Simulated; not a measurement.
# How the atoms of GaN vibrate

GaN (space group P6₃mc, No. 186). The arrows show how the atoms move in two of the vibrations at the zone centre; half a period later all arrows turn round. Modes computed with PBE from force constants that density-functional perturbation theory gave on 3 × 3 × 2 wavevectors (a plane-wave cutoff of 420 eV and 9 × 9 × 6 k-points), at the computed lattice constants.

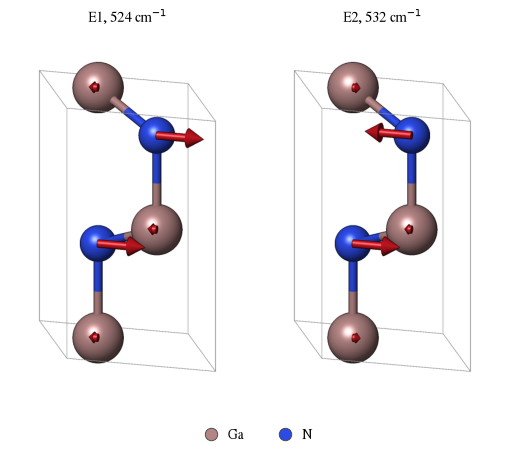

The E1 mode at 524 cm⁻¹ is twofold, so the motion can also point elsewhere; in it N has 83 % of the kinetic energy. It absorbs infrared light. The E2 mode at 532 cm⁻¹ is twofold, so the motion can also point elsewhere; in it N has 89 % of the kinetic energy. It absorbs no infrared light. The electric field that a polar vibration sets up near the zone centre splits off a longitudinal mode at a higher frequency, which isn't drawn here.

The run (DFPT phonons, PBE, GaN, 4 atoms, k-mesh 9×9×6, cutoff 420 eV, q-mesh 3×3×2) took 5.2 min on 4 threads of Arm Neoverse V1, shared host.
